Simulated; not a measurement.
# C2HF5: single points with varied inputs, part 2 of 2

Gaussian basis; the settings change from run to run. The steps go on from the part before.

**7. LC-wPBE/cc-pVTZ**

in.yaml reads:

```yaml
crystal:
  periodic: [false, false, false]
  atoms:
    - {symbol: F, position_ang: [1.120468, -0.561289, 1.227272]}
    - {symbol: C, position_ang: [0.203354, -0.717701, 0.260092]}
    - {symbol: F, position_ang: [-0.898943, -1.271178, 0.788872]}
    - {symbol: C, position_ang: [-0.156299, 0.659449, -0.313402]}
    - {symbol: F, position_ang: [0.929995, 1.220528, -0.839866]}
    - {symbol: F, position_ang: [-0.642720, 1.462795, 0.621088]}
    - {symbol: F, position_ang: [-1.066014, 0.518017, -1.274893]}
    - {symbol: H, position_ang: [0.602258, -1.367621, -0.525061]}
basis:
  gaussian: {orbitals: cc-pVTZ}
hamiltonian: {xc: {name: LC-wPBE}}
output: {forces: true}
```

Command:

```bash
dft run in.yaml --threads 4 --pin off --events-out ev --progress --plain --max-ram 10444MiB
```

The program printed:

```text
Functional definition: LC-wPBE
  name "LC-wPBE"
  cite "Vydrov & Scuseria, J. Chem. Phys. 125, 234109 (2006) doi:10.1063/1.2409292"
  cite "Heyd & Scuseria, J. Chem. Phys. 120, 7274 (2004) doi:10.1063/1.1668634"
  cite "Ernzerhof & Perdew, J. Chem. Phys. 109, 3313 (1998) doi:10.1063/1.476928"
  cite "Perdew, Burke & Ernzerhof, Phys. Rev. Lett. 77, 3865 (1996) doi:10.1103/PhysRevLett.77.3865"
  parent pbe
  parameter omega = 0.4/bohr
  exchange = pbe_x_sr(omega) + exact_x_lr(omega)
  correlation = pbe_c
1118 factors; their error is unknown
298 factors; integrals over basis functions are off by at most 1.6e-5 eV
mean field evaluation 1: about -15667.9334 eV, gradient 5.5e1 eV
mean field evaluation 2: about -15667.6103 eV, gradient 6.2e1 eV
mean field evaluation 4: about -15672.1477 eV, gradient 9.2e-1 eV
mean field evaluation 8: about -15672.0859 eV, gradient 6.2e-2 eV
mean field evaluation 16: about -15672.0859 eV, gradient 3.9e-5 eV
mean field -15672.08588496 eV, -575.9385333511 hartree, gradient 3.9e-5 eV, S^2 0.000000; 0 other end points of the search recorded, 0 dependent functions left out
the calculation of the forces begins
reference -15672.08588497 eV, -575.9385333512 hartree; 29, 29 occupied and 195, 195 virtual orbitals, 1118 factors
Total energy: -15672.08588497 eV, -575.9385333512 hartree
Atom 0 at     1.120468    -0.561289     1.227272 Å, force     0.054630     0.034960     0.051128 eV/Å
Atom 1 at     0.203354    -0.717701     0.260092 Å, force     0.019337     0.043844    -0.160026 eV/Å
Atom 2 at    -0.898943    -1.271178     0.788872 Å, force    -0.078707    -0.012047     0.021926 eV/Å
Atom 3 at    -0.156299     0.659449    -0.313402 Å, force     0.040947    -0.157398     0.066210 eV/Å
Atom 4 at     0.929995     1.220528    -0.839866 Å, force     0.091288     0.029194    -0.032262 eV/Å
Atom 5 at    -0.642720     1.462795     0.621088 Å, force    -0.032798     0.040797     0.085332 eV/Å
Atom 6 at    -1.066014     0.518017    -1.274893 Å, force    -0.070303    -0.027581    -0.067236 eV/Å
Atom 7 at     0.602258    -1.367621    -0.525061 Å, force    -0.024392     0.048230     0.034929 eV/Å
Dipole moment:     0.114938    -0.202015    -0.202234 e Å
```

Run time: 2.2 s. Hardware: 4 threads of Arm Neoverse V1, shared host.

Largest force 0.176 eV/Å, dipole 1.48 D.

**8. wB97X-V/ANO-RCC-VTZP**

Options: atoms shaken by 0.03 Å, a point charge of 1.00 e beside it.

in.yaml reads:

```yaml
crystal:
  periodic: [false, false, false]
  atoms:
    - {symbol: F, position_ang: [1.126698, -0.597477, 1.269686]}
    - {symbol: C, position_ang: [0.245594, -0.742823, 0.250350]}
    - {symbol: F, position_ang: [-0.851025, -1.294296, 0.786719]}
    - {symbol: C, position_ang: [-0.158634, 0.681473, -0.311519]}
    - {symbol: F, position_ang: [0.906554, 1.236617, -0.796182]}
    - {symbol: F, position_ang: [-0.643022, 1.408130, 0.633954]}
    - {symbol: F, position_ang: [-1.039408, 0.540162, -1.290140]}
    - {symbol: H, position_ang: [0.594570, -1.384447, -0.586273]}
basis:
  gaussian: {orbitals: ANO-RCC-VTZP, point_charges: [{charge: 1.00, position_ang: [5.712, -0.166, 0.894]}]}
hamiltonian: {xc: {name: wB97X-V}}
output: {forces: true}
```

The command is unchanged.

The program printed:

```text
Functional definition: wB97X-V
  name "wB97X-V"
  cite "Mardirossian & Head-Gordon, Phys. Chem. Chem. Phys. 16, 9904 (2014) doi:10.1039/C3CP54374A"
  cite "Becke, J. Chem. Phys. 107, 8554 (1997) doi:10.1063/1.475007"
  cite "Vydrov & Van Voorhis, J. Chem. Phys. 133, 244103 (2010) doi:10.1063/1.3521275"
  parameter omega = 0.3/bohr
  parameter cx = 0.167
  parameter cx1 = 0.603
  parameter cx2 = 1.194
  parameter css0 = 0.556
  parameter css1 = -0.257
  parameter cos0 = 1.219
  parameter cos1 = -1.850
  parameter b = 6.0
  parameter c = 0.01
  exchange = spin_sum(e_x_unif_sr(omega)*poly(b97_u_x, 1 - cx, cx1, cx2)) + cx*exact_x_sr(omega) + exact_x_lr(omega)
  correlation = spin_sum(e_c_pw_same_spin*poly(b97_u_same, css0, css1))
      + integral(e_c_pw_opposite_spin*poly(b97_u_opposite, cos0, cos1)) + vv10(b, c)
1554 factors; their error is unknown
322 factors; integrals over basis functions are off by at most 4.1e-6 eV
mean field evaluation 1: about -15686.0768 eV, gradient 5.1e1 eV
mean field evaluation 2: about -15685.9342 eV, gradient 5.6e1 eV
mean field evaluation 4: about -15689.7860 eV, gradient 1.2e0 eV
mean field evaluation 8: about -15689.8122 eV, gradient 4.1e-2 eV
mean field -15689.81220839 eV, -576.5899637218 hartree, gradient 4.9e-5 eV, S^2 0.000000; 0 other end points of the search recorded, 0 dependent functions left out
the calculation of the forces begins
reference -15689.81220521 eV, -576.5899636049 hartree; 29, 29 occupied and 195, 195 virtual orbitals, 1554 factors
Total energy: -15689.81220521 eV, -576.5899636049 hartree
Relativity: scalar
Atom 0 at     1.126698    -0.597477     1.269686 Å, force     0.550437     0.038301    -0.476987 eV/Å
Atom 1 at     0.245594    -0.742823     0.250350 Å, force    -1.140905     0.533244    -0.620829 eV/Å
Atom 2 at    -0.851025    -1.294296     0.786719 Å, force    -0.297547    -0.233715    -0.045461 eV/Å
Atom 3 at    -0.158634     0.681473    -0.311519 Å, force    -0.051015    -2.920437     0.343157 eV/Å
Atom 4 at     0.906554     1.236617    -0.796182 Å, force     2.014367     1.199073    -0.913487 eV/Å
Atom 5 at    -0.643022     1.408130     0.633954 Å, force    -0.882370     1.241268     1.334827 eV/Å
Atom 6 at    -1.039408     0.540162    -1.290140 Å, force    -0.464075    -0.104351    -0.282662 eV/Å
Atom 7 at     0.594570    -1.384447    -0.586273 Å, force     0.300004     0.231763     0.635277 eV/Å
Dipole moment:    -0.011077    -0.153434    -0.258137 e Å
```

It took 15 s on 4 threads of Arm Neoverse V1, shared host; peak memory 1 GiB.

Largest force 2.941 eV/Å, dipole 1.44 D.

**9. HF/6-31G**

in.yaml reads:

```yaml
crystal:
  periodic: [false, false, false]
  atoms:
    - {symbol: F, position_ang: [1.120468, -0.561289, 1.227272]}
    - {symbol: C, position_ang: [0.203354, -0.717701, 0.260092]}
    - {symbol: F, position_ang: [-0.898943, -1.271178, 0.788872]}
    - {symbol: C, position_ang: [-0.156299, 0.659449, -0.313402]}
    - {symbol: F, position_ang: [0.929995, 1.220528, -0.839866]}
    - {symbol: F, position_ang: [-0.642720, 1.462795, 0.621088]}
    - {symbol: F, position_ang: [-1.066014, 0.518017, -1.274893]}
    - {symbol: H, position_ang: [0.602258, -1.367621, -0.525061]}
basis:
  gaussian: {orbitals: 6-31G}
hamiltonian: {xc: {name: HF}}
```

Launched as before.

The program printed:

```text
Functional definition: HF
  name "HF"
  cite "Fock, Z. Phys. 61, 126 (1930) doi:10.1007/BF01340294"
  parent pbe
  exchange = exact_x
  correlation = 0
661 factors; integrals over basis functions are off by at most 1.7e-4 eV
mean field evaluation 1: about -15595.4618 eV, gradient 4.7e1 eV
mean field evaluation 2: about -15595.4726 eV, gradient 4.7e1 eV
mean field evaluation 4: about -15600.7276 eV, gradient 3.5e0 eV
mean field evaluation 8: about -15600.7712 eV, gradient 1.7e-4 eV
mean field -15600.77117582 eV, -573.3177661288 hartree, gradient 1.7e-5 eV, S^2 0.000000; 0 other end points of the search recorded, 0 dependent functions left out
reference -15600.77117582 eV, -573.3177661288 hartree; 29, 29 occupied and 36, 36 virtual orbitals, 661 factors
Total energy: -15600.77117582 eV, -573.3177661288 hartree
```

It took 0.2 s on 4 threads of Arm Neoverse V1, shared host.

**10. BLYP/def2-TZVPP**

This run has D3(BJ) dispersion, high accuracy.

Changes to in.yaml since step 9:

```diff
@@ -12,3 +12,5 @@
 basis:
-  gaussian: {orbitals: 6-31G}
-hamiltonian: {xc: {name: HF}}
+  gaussian: {orbitals: def2-TZVPP}
+hamiltonian: {xc: {name: BLYP}, dispersion: d3bj}
+accuracy: high
+output: {forces: true}
```

Launched as before.

The program printed:

```text
Functional definition: BLYP
  name "BLYP"
  cite "Becke, Phys. Rev. A 38, 3098 (1988) doi:10.1103/PhysRevA.38.3098"
  cite "Lee, Yang & Parr, Phys. Rev. B 37, 785 (1988) doi:10.1103/PhysRevB.37.785"
  parameter beta = 0.0042
  parameter a = 0.04918
  parameter b = 0.132
  parameter c = 0.2533
  parameter d = 0.349
  exchange = b88_x(beta = beta)
  correlation = lyp_c(a = a, b = b, c = c, d = d)
4036 factors; integrals over basis functions are off by at most 3.4e-8 eV
mean field evaluation 1: about -15676.2680 eV, gradient 5.3e1 eV
mean field evaluation 2: about -15671.7072 eV, gradient 8.0e1 eV
mean field evaluation 4: about -15679.8204 eV, gradient 2.6e0 eV
mean field evaluation 8: about -15679.8165 eV, gradient 3.1e-1 eV
mean field evaluation 16: about -15679.8166 eV, gradient 9.9e-6 eV
mean field -15679.81660143 eV, -576.2226319412 hartree, gradient 9.3e-8 eV, S^2 0.000000; 0 other end points of the search recorded, 0 dependent functions left out
the calculation of the forces begins
reference -15679.81664675 eV, -576.2226336065 hartree; 29, 29 occupied and 202, 202 virtual orbitals, 4036 factors
Total energy: -15680.06526127 eV, -576.2317700218 hartree
Atom 0 at     1.120468    -0.561289     1.227272 Å, force     0.893817     0.103932     0.876646 eV/Å
Atom 1 at     0.203354    -0.717701     0.260092 Å, force     0.202680    -0.035875    -0.875417 eV/Å
Atom 2 at    -0.898943    -1.271178     0.788872 Å, force    -1.020751    -0.569263     0.460724 eV/Å
Atom 3 at    -0.156299     0.659449    -0.313402 Å, force     0.160364    -0.604521     0.240291 eV/Å
Atom 4 at     0.929995     1.220528    -0.839866 Å, force     1.136052     0.573055    -0.546385 eV/Å
Atom 5 at    -0.642720     1.462795     0.621088 Å, force    -0.499897     0.812970     0.981669 eV/Å
Atom 6 at    -1.066014     0.518017    -1.274893 Å, force    -0.944885    -0.159276    -0.999660 eV/Å
Atom 7 at     0.602258    -1.367621    -0.525061 Å, force     0.072620    -0.121023    -0.137868 eV/Å
Dipole moment:     0.108041    -0.191170    -0.188025 e Å
```

Run time: 12 s. Hardware: 4 threads of Arm Neoverse V1, shared host; peak memory 1.3 GiB.

Largest force 1.385 eV/Å, dipole 1.39 D.

**11. All runs side by side**

```
               level  charge  multiplicity               geometry  functions  energy (eV)     time
   BHLYP/def2-mTZVPP       0             1                 shaken        163   -15673.409    2.6 s
  r2SCANh/cc-pVTZ-DK       0             3                relaxed        224   -15676.558  2.6 min
    LC-wPBE/def2-SVP       1             2                 scaled        103   -15636.998      3 s
      SPW92/def2-SVP       1             2   shaken, point charge        103   -15542.372    3.6 s
   B3LYP5/def2-mTZVP      -1             2  relaxed, point charge        136   -15669.249    4.2 s
     LC-wPBE/cc-pVTZ       0             1                relaxed        224   -15672.086    2.2 s
wB97X-V/ANO-RCC-VTZP       0             1   shaken, point charge        224   -15689.812     15 s
            HF/6-31G       0             1                relaxed         65   -15600.771    0.2 s
     BLYP/def2-TZVPP       0             1                relaxed        231   -15680.065     12 s
```

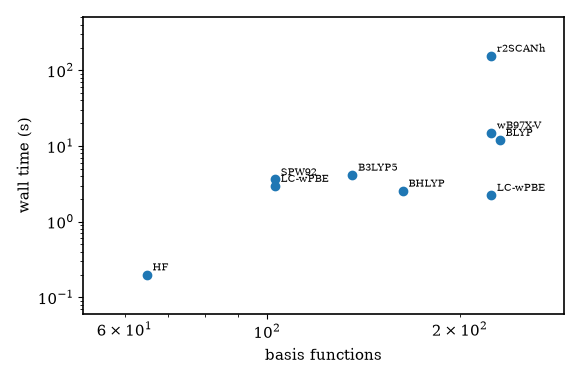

Wall time against the number of basis functions (shared host).

**12. What came out**

This closing draws on all 2 parts.

```
                                         quantity                        value
                                             runs                            9
                                         quickest              HF/6-31G, 0.2 s
                                          slowest  r2SCANh/cc-pVTZ-DK, 2.6 min
spread of total energies, same state and geometry                      79.3 eV
                  dipole, same state and geometry               1.39 to 1.48 D
```

**Reading.** r2SCANh/cc-pVTZ-DK took 778 times as long as HF/6-31G. The jobs differ in tasks and options as well as level. Total energies at one charge and spin differ by 79 eV between levels, so only differences within one level mean anything. At the PBE0-D4/def2-TZVP geometry and in the same state, runs without warnings or point charges leave forces up to 1.38 eV/Å (BLYP/def2-TZVPP), against 11.3 eV/Å where the atoms were moved.
